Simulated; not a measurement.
# LiLuO2 (I4_1/amd): what size, symmetry and threads cost in G0W0, part 2 of 2

Wanted: scaling of time and memory of G0W0 for LiLuO2 (I4_1/amd), at one physical accuracy.

G0W0 on LDA, plane waves, PAW. Known limits of the many-body steps: not at the basis limit; no spin-orbit coupling.

So far. Step 7 (8 threads, 4×4×4 mesh): Against the run with 4×4×4 mesh, 97 empty bands, screening to 60 eV, the gap moves by +0.000 eV. Step 8 (16 atoms (2×1×1 cells), 2×4×4 mesh): The gap on the mesh goes from 3.95 eV to 6.64 eV, a correction of +2.69 eV. Between the two edge states, bare exchange in place of the xc potential would open the gap by 12.68 eV, and correlation takes back 10.00 eV.

In doubt: one-shot GW on d or f shells is unsure, so the values of those runs are not to be relied on.

## Step 9: 32 atoms (2×2×1 cells), 2×2×4 mesh

input.yaml reads:

```yaml
crystal:
  lattice:
    - [-4.30961506, 4.30961506, 9.95603152]
    - [4.30961506, -4.30961506, 9.95603152]
    - [2.15480753, 2.15480753, -4.97801576]
  atoms:
    - { symbol: Li, position: [0.125, 0.375, 0.5] }
    - { symbol: Li, position: [0.25, 0.25, 0.0] }
    - { symbol: Lu, position: [0.0, 0.0, 0.0] }
    - { symbol: Lu, position: [0.375, 0.125, 0.5] }
    - { symbol: O, position: [0.38805935, 0.38805935, 0.0] }
    - { symbol: O, position: [0.11194065, 0.11194065, 0.0] }
    - { symbol: O, position: [0.26305935, 0.01305935, 0.5] }
    - { symbol: O, position: [0.48694065, 0.23694065, 0.5] }
    - { symbol: Li, position: [0.125, 0.875, 0.5] }
    - { symbol: Li, position: [0.25, 0.75, 0.0] }
    - { symbol: Lu, position: [0.0, 0.5, 0.0] }
    - { symbol: Lu, position: [0.375, 0.625, 0.5] }
    - { symbol: O, position: [0.38805935, 0.88805935, 0.0] }
    - { symbol: O, position: [0.11194065, 0.61194065, 0.0] }
    - { symbol: O, position: [0.26305935, 0.51305935, 0.5] }
    - { symbol: O, position: [0.48694065, 0.73694065, 0.5] }
    - { symbol: Li, position: [0.625, 0.375, 0.5] }
    - { symbol: Li, position: [0.75, 0.25, 0.0] }
    - { symbol: Lu, position: [0.5, 0.0, 0.0] }
    - { symbol: Lu, position: [0.875, 0.125, 0.5] }
    - { symbol: O, position: [0.88805935, 0.38805935, 0.0] }
    - { symbol: O, position: [0.61194065, 0.11194065, 0.0] }
    - { symbol: O, position: [0.76305935, 0.01305935, 0.5] }
    - { symbol: O, position: [0.98694065, 0.23694065, 0.5] }
    - { symbol: Li, position: [0.625, 0.875, 0.5] }
    - { symbol: Li, position: [0.75, 0.75, 0.0] }
    - { symbol: Lu, position: [0.5, 0.5, 0.0] }
    - { symbol: Lu, position: [0.875, 0.625, 0.5] }
    - { symbol: O, position: [0.88805935, 0.88805935, 0.0] }
    - { symbol: O, position: [0.61194065, 0.61194065, 0.0] }
    - { symbol: O, position: [0.76305935, 0.51305935, 0.5] }
    - { symbol: O, position: [0.98694065, 0.73694065, 0.5] }
kpoints:
  mp_grid: { grid: [2, 2, 4] }
hamiltonian:
  xc: lda
scf:
  occupations: { method: fixed }
gw:
  n_empty_bands: 388
  ecut_chi: 60.0
  qp_bands: [v1, c1]
  qp_kpoints: band_edges
  screening: { model: contour_deformation }
```

Launch:

```
$ dft run input.yaml --threads 16 --pin off --max-ram 36864MiB --backend cpu --events-out ev --progress --plain --runs-dir out
```

Numbers of over 12 decimals in the logs are rounded to 6 here.

The program printed:

```text
[...]
Crystal: 32 atoms, lattice volume = 369.822 Å³
Basis set: ecut = 420 eV, 7231 PW (Γ)
Bands: 192, of which v1, the nominal top of the filled ones, is band 160 counted from 1 (159 counted from 0)
Symmetry: 16 space group operations
[...]
k-points: 9 of 16
[...]
3   161     14.6527    -8.3786    -3.8053   -13.3740  0.8302    15.8554    15.8428  root
[...]
7   160      9.6853   -42.8979     6.1430   -35.1466  0.7712     8.0428     8.0769  root
     7   161     14.3329    -8.4644    -4.1074   -14.1554  0.8347    15.9392    15.9164  root
     8   160      9.2601   -44.1628     6.2672   -36.0540  0.7669     7.3700     7.4186  root
     8   161     14.9204   -10.0114    -3.8835   -15.5279  0.8230    16.5792    16.5534  root
[key lines of the parts left out:]
SCF converged after 8 iterations
Free energy (F): -126498.268096 eV
Fermi energy:    9.728822 eV
```

Run time: 8.1 min. Hardware: 16 threads of Arm Neoverse N1, shared host; peak memory 7.2 GiB; 1.9 h of CPU time.

This step gave:

| Quantity | Value |
| --- | --- |
| bands summed | 548 |
| RPA ε∞ on this mesh (eigenvalues) | 3.891, 3.891, 3.950 |
| plane waves in the screening matrix | 403 |
| G0W0 gap on the mesh | 6.641 eV |
| k of the valence top | 0, 0, 0 |
| k of the conduction bottom | 0, 0, 0 |
| starting gap on the mesh | 3.954 eV |
| least direct G0W0 gap on the computed points | 6.641 eV |

The gap on the mesh goes from 3.95 eV to 6.64 eV, a correction of +2.69 eV. Between the two edge states, bare exchange in place of the xc potential would open the gap by 12.68 eV, and correlation takes back 10.00 eV.

## Step 10: 64 atoms (2×2×2 cells), 2×2×2 mesh

input.yaml reads:

```yaml
crystal:
  lattice:
    - [-4.30961506, 4.30961506, 9.95603152]
    - [4.30961506, -4.30961506, 9.95603152]
    - [4.30961506, 4.30961506, -9.95603152]
  atoms:
    - { symbol: Li, position: [0.125, 0.375, 0.25] }
    - { symbol: Li, position: [0.25, 0.25, 0.0] }
    - { symbol: Lu, position: [0.0, 0.0, 0.0] }
    - { symbol: Lu, position: [0.375, 0.125, 0.25] }
    - { symbol: O, position: [0.38805935, 0.38805935, 0.0] }
    - { symbol: O, position: [0.11194065, 0.11194065, 0.0] }
    - { symbol: O, position: [0.26305935, 0.01305935, 0.25] }
    - { symbol: O, position: [0.48694065, 0.23694065, 0.25] }
    - { symbol: Li, position: [0.125, 0.375, 0.75] }
    - { symbol: Li, position: [0.25, 0.25, 0.5] }
    - { symbol: Lu, position: [0.0, 0.0, 0.5] }
    - { symbol: Lu, position: [0.375, 0.125, 0.75] }
    - { symbol: O, position: [0.38805935, 0.38805935, 0.5] }
    - { symbol: O, position: [0.11194065, 0.11194065, 0.5] }
    - { symbol: O, position: [0.26305935, 0.01305935, 0.75] }
    - { symbol: O, position: [0.48694065, 0.23694065, 0.75] }
    - { symbol: Li, position: [0.125, 0.875, 0.25] }
    - { symbol: Li, position: [0.25, 0.75, 0.0] }
    - { symbol: Lu, position: [0.0, 0.5, 0.0] }
    - { symbol: Lu, position: [0.375, 0.625, 0.25] }
    - { symbol: O, position: [0.38805935, 0.88805935, 0.0] }
    - { symbol: O, position: [0.11194065, 0.61194065, 0.0] }
    - { symbol: O, position: [0.26305935, 0.51305935, 0.25] }
    - { symbol: O, position: [0.48694065, 0.73694065, 0.25] }
    - { symbol: Li, position: [0.125, 0.875, 0.75] }
    - { symbol: Li, position: [0.25, 0.75, 0.5] }
    - { symbol: Lu, position: [0.0, 0.5, 0.5] }
    - { symbol: Lu, position: [0.375, 0.625, 0.75] }
    - { symbol: O, position: [0.38805935, 0.88805935, 0.5] }
    - { symbol: O, position: [0.11194065, 0.61194065, 0.5] }
    - { symbol: O, position: [0.26305935, 0.51305935, 0.75] }
    - { symbol: O, position: [0.48694065, 0.73694065, 0.75] }
    - { symbol: Li, position: [0.625, 0.375, 0.25] }
    - { symbol: Li, position: [0.75, 0.25, 0.0] }
    - { symbol: Lu, position: [0.5, 0.0, 0.0] }
    - { symbol: Lu, position: [0.875, 0.125, 0.25] }
    - { symbol: O, position: [0.88805935, 0.38805935, 0.0] }
    - { symbol: O, position: [0.61194065, 0.11194065, 0.0] }
    - { symbol: O, position: [0.76305935, 0.01305935, 0.25] }
    - { symbol: O, position: [0.98694065, 0.23694065, 0.25] }
    - { symbol: Li, position: [0.625, 0.375, 0.75] }
    - { symbol: Li, position: [0.75, 0.25, 0.5] }
    - { symbol: Lu, position: [0.5, 0.0, 0.5] }
    - { symbol: Lu, position: [0.875, 0.125, 0.75] }
    - { symbol: O, position: [0.88805935, 0.38805935, 0.5] }
    - { symbol: O, position: [0.61194065, 0.11194065, 0.5] }
    - { symbol: O, position: [0.76305935, 0.01305935, 0.75] }
    - { symbol: O, position: [0.98694065, 0.23694065, 0.75] }
    - { symbol: Li, position: [0.625, 0.875, 0.25] }
    - { symbol: Li, position: [0.75, 0.75, 0.0] }
    - { symbol: Lu, position: [0.5, 0.5, 0.0] }
    - { symbol: Lu, position: [0.875, 0.625, 0.25] }
    - { symbol: O, position: [0.88805935, 0.88805935, 0.0] }
    - { symbol: O, position: [0.61194065, 0.61194065, 0.0] }
    - { symbol: O, position: [0.76305935, 0.51305935, 0.25] }
    - { symbol: O, position: [0.98694065, 0.73694065, 0.25] }
    - { symbol: Li, position: [0.625, 0.875, 0.75] }
    - { symbol: Li, position: [0.75, 0.75, 0.5] }
    - { symbol: Lu, position: [0.5, 0.5, 0.5] }
    - { symbol: Lu, position: [0.875, 0.625, 0.75] }
    - { symbol: O, position: [0.88805935, 0.88805935, 0.5] }
    - { symbol: O, position: [0.61194065, 0.61194065, 0.5] }
    - { symbol: O, position: [0.76305935, 0.51305935, 0.75] }
    - { symbol: O, position: [0.98694065, 0.73694065, 0.75] }
kpoints:
  mp_grid: { grid: [2, 2, 2] }
hamiltonian:
  xc: lda
scf:
  occupations: { method: fixed }
gw:
  n_empty_bands: 776
  ecut_chi: 60.0
  qp_bands: [v1, c1]
  qp_kpoints: band_edges
  screening: { model: contour_deformation }
```

The program printed:

```text
[...]
Crystal: 64 atoms, lattice volume = 739.645 Å³
Basis set: ecut = 420 eV, 14485 PW (Γ)
Bands: 384, of which v1, the nominal top of the filled ones, is band 320 counted from 1 (319 counted from 0)
Symmetry: 128 space group operations
[...]
k-points: 4 of 8
[...]
1   320      9.3013   -44.0964     6.2329   -36.0322  0.7675     7.4223     7.4699  root
     1   321     14.9204   -10.0114    -3.8835   -15.5280  0.8230    16.5792    16.5534  root
     2   320      9.6257   -43.3428     6.1940   -35.4928  0.7709     7.9330     7.9697  root
     2   321     14.6276    -9.8889    -3.8657   -15.3365  0.8272    16.2327    16.2096  root
     3   320      9.6853   -42.8985     6.1431   -35.1471  0.7712     8.0429     8.0770  root
     3   321     14.3328    -8.4644    -4.1078   -14.1554  0.8347    15.9388    15.9160  root
[key lines of the parts left out:]
SCF converged after 9 iterations
Free energy (F): -252996.536193 eV
Fermi energy:    9.728840 eV
```

The job ended after 15 min (16 threads; peak memory 16 GiB).

This step gave:

```yaml
bands_summed: 1096
rpa_eps_infinity_on_this_mesh_eigenvalues: 3.891, 3.891, 3.950
plane_waves_in_the_screening_matrix: 793
g0w0_gap_on_the_mesh: 6.641 eV
k_of_the_valence_top: 0, 0, 0
k_of_the_conduction_bottom: 0, 0, 0
starting_gap_on_the_mesh: 3.954 eV
least_direct_g0w0_gap_on_the_computed_points: 6.641 eV
```

The gap on the mesh goes from 3.95 eV to 6.64 eV, a correction of +2.69 eV. Between the two edge states, bare exchange in place of the xc potential would open the gap by 12.68 eV, and correlation takes back 10.00 eV.

## Step 11: The runs together

A supercell on the folded mesh samples the same points as the primitive cell, so the gap should stay. Times are wall times on shared hardware, named with each run.

| run | mesh | irreducible k | bands | screening plane waves | threads | gap (eV) | time | CPU time | host memory (GiB) |
| --- | --- | --- | --- | --- | --- | --- | --- | --- | --- |
| 8 atoms (1×1×1 cells) | 4×4×4 | 13 | 137 | 103 | 16 | 6.641 | 22 s | 4.5 min | 0.95 |
| no symmetry | 4×4×4 | 36 | 137 | 103 | 16 | 6.641 | 2.2 min | 27 min | 1.8 |
| 1 thread | 4×4×4 | 13 | 137 | 103 | 1 | 6.641 | 3.9 min | 3.9 min | 0.42 |
| 2 threads | 4×4×4 | 13 | 137 | 103 | 2 | 6.641 | 2 min | 4 min | 0.43 |
| 4 threads | 4×4×4 | 13 | 137 | 103 | 4 | 6.641 | 64 s | 4 min | 0.52 |
| 8 threads | 4×4×4 | 13 | 137 | 103 | 8 | 6.641 | 34 s | 4.1 min | 0.72 |
| 16 atoms (2×1×1 cells) | 2×4×4 | 14 | 274 | 201 | 16 | 6.641 | 2.2 min | 32 min | 3.1 |
| 32 atoms (2×2×1 cells) | 2×2×4 | 9 | 548 | 403 | 16 | 6.641 | 8.1 min | 1.9 h | 7.2 |
| 64 atoms (2×2×2 cells) | 2×2×2 | 4 | 1096 | 793 | 16 | 6.641 | 15 min | 3.7 h | 16 |

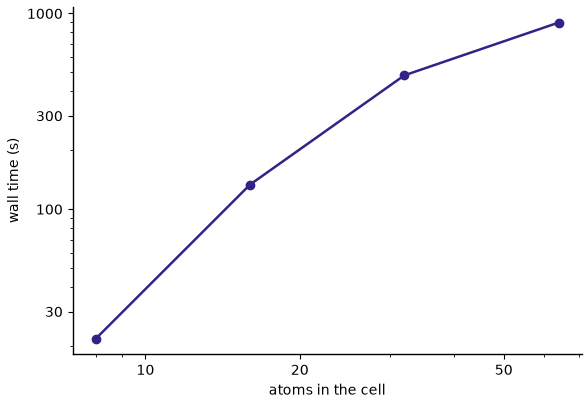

Wall time against the size of the cell.

## Step 12: What came out

| Quantity | Value |
| --- | --- |
| 8 atoms (1×1×1 cells) | 22 s, gap 6.64 eV |
| no symmetry | 2.2 min, gap 6.64 eV |
| 1 thread | 3.9 min, gap 6.64 eV |
| 2 threads | 2 min, gap 6.64 eV |
| 4 threads | 64 s, gap 6.64 eV |
| 8 threads | 34 s, gap 6.64 eV |
| 16 atoms (2×1×1 cells) | 2.2 min, gap 6.64 eV |
| 32 atoms (2×2×1 cells) | 8.1 min, gap 6.64 eV |
| 64 atoms (2×2×2 cells) | 15 min, gap 6.64 eV |

In words: From 8 to 64 atoms the gap stays within 0.000 eV, while the time grows 41-fold. Without symmetry the mesh holds 36 points in place of 13, the run takes 6.1 times as long and the gap changes by +0.0001 eV. Going from 1 to 16 threads speeds the run 11-fold, an efficiency of about 66 %. The host was shared, so single times are good to a factor of about two.

[Paths, hosts, dates, memory and timing lines, banners, echoed tables and standing remarks are left out of the program output.]

[Logs are printed without paths, hosts, clocks, repeated set-up lines and the standing remarks that a program may print on its own settings, such as how far it seeks lower states.]

[Runs of the session that timed out or met a known fault of the program may be left out.]

[Cells called generated may have been cut or substituted from an entry of the Crystallography Open Database or the Materials Project.]

[Hosts, paths, dates, database ids (printed as entryN), source tags and the programs' standing remarks are cut or masked in the printed files.]
